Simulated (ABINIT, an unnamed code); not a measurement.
# Converging GW for P2Ru (Pnnm) in ABINIT

Aim: raise bands and screening cutoff together for P2Ru (Pnnm) and follow gap and time.

Calculated with ABINIT 10.8.3; LDA and many-body steps on it, plane waves.

### Step 1. The structure

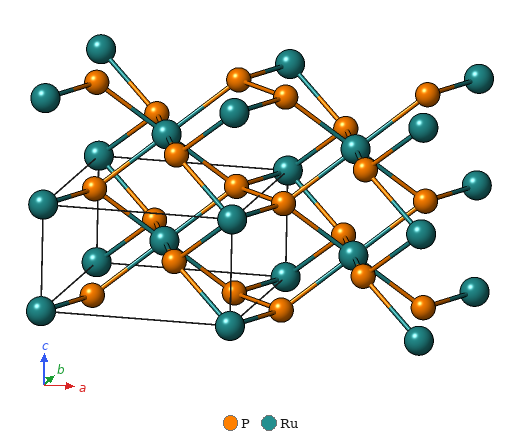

The cell as given, slightly off an axis (phosphorus orange, ruthenium teal). 2×1×2 cells are drawn. Some periodic images of atoms are drawn too.

The cell and positions come from the Crystallography Open Database and are kept as given unless a step says otherwise.

### Step 2. Empty states on the mesh, 4×2×4 mesh, 447 bands

This step: ABINIT 10.8.3; DFT, LDA, plane waves, norm-conserving pseudopotentials.

The sums over transitions need many empty states on a uniform mesh; this step solves for them.

run.abi

```
acell 3*1.0 Angstrom
rprim 
  5.116900000000 0.000000000000 0.000000000000
  0.000000000000 5.891500000000 0.000000000000
  0.000000000000 0.000000000000 2.870900000000
ntypat 2
znucl 15 44
natom 6
typat 1 1 1 1 2 2
xred 
  0.161700000000 0.372700000000 0.000000000000
  0.838300000000 0.627300000000 0.000000000000
  0.661700000000 0.127300000000 0.500000000000
  0.338300000000 0.872700000000 0.500000000000
  0.000000000000 0.000000000000 0.000000000000
  0.500000000000 0.500000000000 0.500000000000
pp_dirpath "pseudos"
pseudos "P.upf, Ru.upf"
ecut 40
ngkpt 4 2 4
nshiftk 1
shiftk 0 0 0
kptopt 1
chksymbreak 0
iscf -2
irdden 1
istwfk *1
nband 447
nbdbuf 40
tolwfr 1e-09
nstep 60
prtvol 0
indata_prefix "in"
outdata_prefix "out"
tmpdata_prefix "tmp"
```

On the command line:

```bash
OMP_NUM_THREADS=1 mpirun -n 16 abinit run.abi > log
```

Numbers of over 12 decimals in the logs are rounded to 6 here.

The program printed:

```text
.Version 10.8.3 of ABINIT. v10.8.2 released Aug 2026.

 Symmetries : space group Pn n m (# 58); Bravais oP (primitive ortho.)
[... echo of the input left out ...]
== DATASET  1 ==================================================================
-   mpi_nproc: 16, omp_nthreads: 1 (-1 if OMP is not activated)
-    --> not optimal distribution: autoparal keyword recommended in input file <--

--- !DatasetInfo
iteration_state: {dtset: 1, }
dimensions: {natom: 6, nkpt: 18, mband: 447, nsppol: 1, nspinor: 1, nspden: 1, mpw: 7104, }
cutoff_energies: {ecut:  40.0, pawecutdg:  -1.0, }
[...]
5.79848    5.80156    5.80304    5.80482    5.82078    5.82485    5.83085    5.83151
   5.84063    5.84535    5.85720    5.86755    5.87869    5.88330    5.88421    5.88658
   5.89022    5.92273    5.92417    5.92632    5.92934    5.94131    5.97159
 prteigrs : prtvol=0 or 1, do not print more k-points.

== END DATASET(S) ==============================================================
================================================================================

 -outvars: echo values of variables after computation  --------
            nband         447
             nkpt          18
          spgroup          58
 [... the other variables as echoed above ...]

 Calculation completed.
```

The job ended after 6.4 min (16 MPI ranks of Arm Neoverse V2, shared host; peak memory 2 GiB; 1.7 h of CPU time).

Numbers from this step:

```yaml
gap: 0.4607 eV
k_of_the_valence_top: 0, 0.5, 0.5
k_of_the_conduction_bottom: 0, 0, 0.25
least_direct_gap: 1.336 eV
k_points_computed: 18
lowest_point_of_the_top_converged_band_above_the_valence_top: 138.2085 eV
```

On this mesh the gap is 0.461 eV.

The density comes from a self-consistent run that is not shown.

### Step 3. Screening, 4×2×4 mesh, 73 bands, screening to 95.2 eV

The RPA dielectric matrix is built and inverted for each q.

This step: RPA screening on LDA, plane waves, norm-conserving pseudopotentials.

run.abi: that of step 2 with these lines changed.

```diff
@@ -24,10 +24,11 @@
 chksymbreak 0
-iscf -2
-irdden 1
 istwfk *1
-nband 447
-nbdbuf 40
-tolwfr 1e-09
-nstep 60
-prtvol 0
+occopt 1
+irdwfk 1
+optdriver 3
+nband 73
+ecuteps 3.5
+inclvkb 2
+awtr 1
+symchi 1
 indata_prefix "in"
```

The program printed:

```text
.Version 10.8.3 of ABINIT. v10.8.2 released Aug 2026.

 Symmetries : space group Pn n m (# 58); Bravais oP (primitive ortho.)
[... echo of the input left out ...]
== DATASET  1 ==================================================================
-   mpi_nproc: 16, omp_nthreads: 1 (-1 if OMP is not activated)

--- !DatasetInfo
iteration_state: {dtset: 1, }
dimensions: {natom: 6, nkpt: 18, mband: 73, nsppol: 1, nspinor: 1, nspden: 1, mpw: 7104, }
cutoff_energies: {ecut:  40.0, pawecutdg:  -1.0, }
electrons: {nelect:   5.20000000E+01, charge:   0.00000000E+00, occopt:   1.00000000E+00, tsmear:   1.00000000E-02, }

 SCREENING: Calculation of the susceptibility and dielectric matrices

 Based on a program developped by R.W. Godby, V. Olevano, G. Onida, and L. Reining.
 Incorporated in ABINIT by V. Olevano, G.-M. Rignanese, and M. Torrent.
.Using double precision arithmetic ; gwpc =  8

[... cell and pseudopotentials left out ...]
--------------------------------------------------------------------------------

 ==== K-mesh for the wavefunctions ====
 Number of points in the irreducible wedge :    18
[... list of points left out ...]
 Together with  8 symmetry operations and time-reversal symmetry
 yields    32 points in the full Brillouin Zone.

 ==== Q-mesh for the screening function ====
 Number of points in the irreducible wedge :    18
[... list of points left out ...]
 Together with  8 symmetry operations and time-reversal symmetry
 yields    32 points in the full Brillouin Zone.

 setmesh: FFT mesh size selected  =    48x   54x   30
          total number of points  =        77760

 vcoul_init : cutoff-mode = AUXILIARY_FUNCTION
 q-points for optical limit:   1
     1)      0.000010    0.000020    0.000030

- screening: taking advantage of time-reversal symmetry
- Maximum band index for partially occupied states nbvw = 26
- Remaining bands to be divided among processors   nbcw = 47
- Number of bands treated by each node ~2

 Number of electrons calculated from density =   52.0000; Expected =   52.0000
 average of density, n =  0.089034
 r_s =    1.3893
 omega_plasma =   28.7828 [eV]

 calculating chi0 at frequencies [eV] :
  1    0.000000E+00    0.000000E+00
  2    0.000000E+00    2.878283E+01

--------------------------------------------------------------------------------
  q-point number  1        q = ( 0.000000, 0.000000, 0.000000) [r.l.u.]
--------------------------------------------------------------------------------
[... chi0 elements left out ...]
 For q-point:  0.000010 0.000020 0.000030
  dielectric constant =  14.6426
  dielectric constant without local fields =  15.4181

  Average fulfillment of the sum rule on Im[epsilon] for q-point    1 :     45.43  [%]
[... wings left out ...]
  q-point number  2        q = ( 0.250000, 0.000000, 0.000000) [r.l.u.]
--------------------------------------------------------------------------------
[... chi0 elements left out ...]
  Average fulfillment of the sum rule on Im[epsilon] for q-point    2 :     62.25  [%]

 [... 16 further q-points ...]
```

Wall time 56 s (16 MPI ranks); peak memory 12 GiB.

This step gave:

```yaml
eps_infinity_with_local_fields_on_this_mesh_along_the_program_s_q_direction: 14.64
the_same_without_local_fields: 15.42
plasma_frequency: 28.78 eV
plane_waves_in_the_screening_matrix: 185
```

Local fields lower ε∞ by 5 %. On a Γ-centred mesh this coarse the value itself is usually too large, while a short band sum pulls it down.

### Step 4. 73 bands, 95.2 eV

The self-energy is evaluated for the states that the input lists, and the levels follow from it, in one-shot runs by the linearised quasiparticle equation.

This step: G0W0 on LDA, plane waves, norm-conserving pseudopotentials.

run.abi: that of step 3 with these lines changed.

```diff
@@ -27,8 +27,19 @@
 irdwfk 1
-optdriver 3
+optdriver 4
 nband 73
+gwcalctyp 0
+ecutsigx 40
+symsigma 1
+nkptgw 3
+kptgw 
+  0.0000000000 0.5000000000 0.5000000000
+  0.0000000000 0.0000000000 0.2500000000
+  0.0000000000 0.0000000000 0.0000000000
+bdgw 
+  25 28
+  25 28
+  25 28
 ecuteps 3.5
-inclvkb 2
-awtr 1
-symchi 1
+irdscr 1
+ppmodel 1
 indata_prefix "in"
```

The program printed:

```text
.Version 10.8.3 of ABINIT. v10.8.2 released Aug 2026.

 Symmetries : space group Pn n m (# 58); Bravais oP (primitive ortho.)
[... echo of the input left out ...]
== DATASET  1 ==================================================================
-   mpi_nproc: 16, omp_nthreads: 1 (-1 if OMP is not activated)

--- !DatasetInfo
iteration_state: {dtset: 1, }
dimensions: {natom: 6, nkpt: 18, mband: 73, nsppol: 1, nspinor: 1, nspden: 1, mpw: 7104, }
cutoff_energies: {ecut:  40.0, pawecutdg:  -1.0, }
electrons: {nelect:   5.20000000E+01, charge:   0.00000000E+00, occopt:   1.00000000E+00, tsmear:   1.00000000E-02, }

 SIGMA: Calculation of the GW corrections

 Based on a program developped by R.W. Godby, V. Olevano, G. Onida, and L. Reining.
 Incorporated in ABINIT by V. Olevano, G.-M. Rignanese, and M. Torrent.
.Using double precision arithmetic ; gwpc =  8

[... cell and pseudopotentials left out ...]
--------------------------------------------------------------------------------

 ==== K-mesh for the wavefunctions ====
 Number of points in the irreducible wedge :    18
[... list of points left out ...]
 Together with  8 symmetry operations and time-reversal symmetry
 yields    32 points in the full Brillouin Zone.

 ==== Q-mesh for screening function ====
 Number of points in the irreducible wedge :    18
[... list of points left out ...]
 Together with  8 symmetry operations and time-reversal symmetry
 yields    32 points in the full Brillouin Zone.

 vcoul_init : cutoff-mode = AUXILIARY_FUNCTION
 q-points for optical limit:   1
     1)      0.000010    0.000020    0.000030
 setmesh: FFT mesh size selected  =    60x   64x   32
          total number of points  =       122880

 Number of electrons calculated from density =   52.0000; Expected =   52.0000
 average of density, n =  0.089034
 r_s =    1.3893
 omega_plasma =   28.7828 [eV]

 === KS Band Gaps ===
  >>>> For spin  1
   Minimum direct gap =   1.3356 [eV], located at k-point      :   0.0000  0.5000  0.5000
   Fundamental gap    =   0.4606 [eV], Top of valence bands at :   0.0000  0.5000  0.5000
                                       Bottom of conduction at :   0.0000  0.0000  0.2500
 SIGMA fundamental parameters:
 PLASMON POLE MODEL  1
 number of plane-waves for SigmaX                 7043
 number of plane-waves for SigmaC and W            185
 number of plane-waves for wavefunctions          7043
 number of bands                                    73
 number of independent spin polarizations            1
 number of spinorial components                      1
 number of k-points in IBZ                          18
 number of q-points in IBZ                          18
 number of symmetry operations                       8
 number of k-points in BZ                           32
 number of q-points in BZ                           32
 number of frequencies for dSigma/dE                 9
 frequency step for dSigma/dE [eV]                0.25
 number of omega for Sigma on real axis              0
 max omega for Sigma on real axis  [eV]           0.00
 zcut for avoiding poles [eV]                     0.10

 EPSILON^-1 parameters (SCR file):
 dimension of the eps^-1 matrix on file            185
 dimension of the eps^-1 matrix used               185
 number of plane-waves for wavefunctions          7043
 number of bands                                    73
 number of q-points in IBZ                          18
 number of frequencies                               2
 number of real frequencies                          1
 number of imag frequencies                          1

 matrix elements of self-energy operator (all in [eV])

 Perturbative Calculation

--- !SelfEnergy_ee
iteration_state: {dtset: 1, }
kpoint     : [   0.000,    0.500,    0.500, ]
spin       : 1
KS_gap     :    1.336
QP_gap     :    2.365
Delta_QP_KS:    1.029
data: !SigmaeeData |
     Band     E0 <VxcDFT>   SigX SigC(E0)      Z dSigC/dE  Sig(E)    E-E0       E
       25  10.503 -13.249 -14.822   1.994   0.801  -0.248 -12.912   0.338  10.840
       26  10.503 -13.249 -14.822   1.994   0.801  -0.248 -12.912   0.338  10.840
       27  11.838 -19.937 -15.807  -2.372   0.778  -0.286 -18.571   1.367  13.205
       28  11.838 -19.937 -15.807  -2.372   0.778  -0.286 -18.571   1.367  13.205

--- !SelfEnergy_ee
iteration_state: {dtset: 1, }
kpoint     : [   0.000,    0.000,    0.250, ]
spin       : 1
KS_gap     :    1.342
QP_gap     :    2.003
Delta_QP_KS:    0.660
data: !SigmaeeData |
     Band     E0 <VxcDFT>   SigX SigC(E0)      Z dSigC/dE  Sig(E)    E-E0       E
       25   9.444 -16.029 -17.715   2.587   0.789  -0.267 -15.317   0.711  10.155
       26   9.621 -14.830 -16.920   2.726   0.789  -0.268 -14.328   0.501  10.122
[...]
--- !SelfEnergy_ee
iteration_state: {dtset: 1, }
kpoint     : [   0.000,    0.000,    0.000, ]
spin       : 1
KS_gap     :    1.832
QP_gap     :    1.442
Delta_QP_KS:   -0.390
data: !SigmaeeData |
     Band     E0 <VxcDFT>   SigX SigC(E0)      Z dSigC/dE  Sig(E)    E-E0       E
[...]
26  10.237 -20.759 -24.117   4.707   0.770  -0.299 -19.721   1.039  11.276
       27  12.069 -12.396  -8.812  -2.768   0.795  -0.258 -11.748   0.648  12.717
       28  13.580 -12.538  -8.136  -3.521   0.789  -0.268 -11.843   0.695  14.275

== END DATASET(S) ==============================================================
================================================================================

 -outvars: echo values of variables after computation  --------
           etotal      0.0000000000E+00
            nband          73
             nkpt          18
          spgroup          58
 [... the other variables as echoed above ...]

 Calculation completed.
```

It took 5.8 s on 16 MPI ranks; peak memory 3.6 GiB; 90 s of CPU time.

This step gave:

```yaml
g0w0_gap_on_the_points_computed: 0.8490 eV
starting_gap_on_the_mesh: 0.4607 eV
k_of_the_valence_top: 0, 0, 0
k_of_the_conduction_bottom: 0, 0, 0.25
z_at_the_valence_top: 0.77
z_at_the_conduction_bottom: 0.784
least_direct_g0w0_gap_on_the_computed_points: 1.441 eV
```

The gap on the mesh goes from 0.46 eV to 0.85 eV, a correction of +0.39 eV.

### Step 5. Screening, 4×2×4 mesh, 181 bands, screening to 176.9 eV

This step: RPA screening on LDA, plane waves, norm-conserving pseudopotentials.

run.abi: that of step 4 with these lines changed.

```diff
@@ -27,19 +27,8 @@
 irdwfk 1
-optdriver 4
-nband 73
-gwcalctyp 0
-ecutsigx 40
-symsigma 1
-nkptgw 3
-kptgw 
-  0.0000000000 0.5000000000 0.5000000000
-  0.0000000000 0.0000000000 0.2500000000
-  0.0000000000 0.0000000000 0.0000000000
-bdgw 
-  25 28
-  25 28
-  25 28
-ecuteps 3.5
-irdscr 1
-ppmodel 1
+optdriver 3
+nband 181
+ecuteps 6.5
+inclvkb 2
+awtr 1
+symchi 1
 indata_prefix "in"
```

The program printed:

```text
.Version 10.8.3 of ABINIT. v10.8.2 released Aug 2026.

 Symmetries : space group Pn n m (# 58); Bravais oP (primitive ortho.)
[... echo of the input left out ...]
== DATASET  1 ==================================================================
-   mpi_nproc: 16, omp_nthreads: 1 (-1 if OMP is not activated)

--- !DatasetInfo
iteration_state: {dtset: 1, }
dimensions: {natom: 6, nkpt: 18, mband: 181, nsppol: 1, nspinor: 1, nspden: 1, mpw: 7104, }
cutoff_energies: {ecut:  40.0, pawecutdg:  -1.0, }
electrons: {nelect:   5.20000000E+01, charge:   0.00000000E+00, occopt:   1.00000000E+00, tsmear:   1.00000000E-02, }

 SCREENING: Calculation of the susceptibility and dielectric matrices

 Based on a program developped by R.W. Godby, V. Olevano, G. Onida, and L. Reining.
 Incorporated in ABINIT by V. Olevano, G.-M. Rignanese, and M. Torrent.
.Using double precision arithmetic ; gwpc =  8

[... cell and pseudopotentials left out ...]
--------------------------------------------------------------------------------

 ==== K-mesh for the wavefunctions ====
 Number of points in the irreducible wedge :    18
[... list of points left out ...]
 Together with  8 symmetry operations and time-reversal symmetry
 yields    32 points in the full Brillouin Zone.

 ==== Q-mesh for the screening function ====
 Number of points in the irreducible wedge :    18
[... list of points left out ...]
 Together with  8 symmetry operations and time-reversal symmetry
 yields    32 points in the full Brillouin Zone.

 setmesh: FFT mesh size selected  =    48x   54x   30
          total number of points  =        77760

 vcoul_init : cutoff-mode = AUXILIARY_FUNCTION
 q-points for optical limit:   1
     1)      0.000010    0.000020    0.000030

- screening: taking advantage of time-reversal symmetry
- Maximum band index for partially occupied states nbvw = 26
- Remaining bands to be divided among processors   nbcw = 155
- Number of bands treated by each node ~9

 Number of electrons calculated from density =   52.0000; Expected =   52.0000
 average of density, n =  0.089034
 r_s =    1.3893
 omega_plasma =   28.7828 [eV]

 calculating chi0 at frequencies [eV] :
  1    0.000000E+00    0.000000E+00
  2    0.000000E+00    2.878283E+01

--------------------------------------------------------------------------------
  q-point number  1        q = ( 0.000000, 0.000000, 0.000000) [r.l.u.]
--------------------------------------------------------------------------------
[... chi0 elements left out ...]
 For q-point:  0.000010 0.000020 0.000030
  dielectric constant =  14.6052
  dielectric constant without local fields =  15.4881

  Average fulfillment of the sum rule on Im[epsilon] for q-point    1 :     73.83  [%]
[... wings left out ...]
  q-point number  2        q = ( 0.250000, 0.000000, 0.000000) [r.l.u.]
--------------------------------------------------------------------------------
[... chi0 elements left out ...]
  Average fulfillment of the sum rule on Im[epsilon] for q-point    2 :     82.69  [%]

 [... 16 further q-points ...]
```

The job ended after 3.8 min (16 MPI ranks; peak memory 15 GiB).

This step gave:

```
ε∞ with local fields, on this mesh, along the program's q direction : 14.61
the same without local fields                                       : 15.49
plasma frequency                                                    : 28.78 eV
plane waves in the screening matrix                                 : 449
```

(Part 1 of 2 ends here.)

[Paths, hosts, dates, memory and timing lines, banners, echoed tables and standing remarks are left out of the program output.]

[Logs are printed without paths, hosts, clocks, repeated set-up lines and the standing remarks that a program may print on its own settings, such as how far it seeks lower states.]

[Runs of the session that timed out or met a known fault of the program may be left out.]

[Hosts, paths, dates, database ids (printed as entryN), source tags and the programs' standing remarks are cut or masked in the printed files.]

[G0W0 gaps are taken among the corrected bands and points alone; a level outside them can change the order at an edge.]

[Where the unnamed code stands beside ABINIT at settings called matched, ABINIT's density can come from a denser mesh and the files from another edition; pairs whose starting gaps differed by over 0.03 eV were left out, so agreement reads better than it is.]
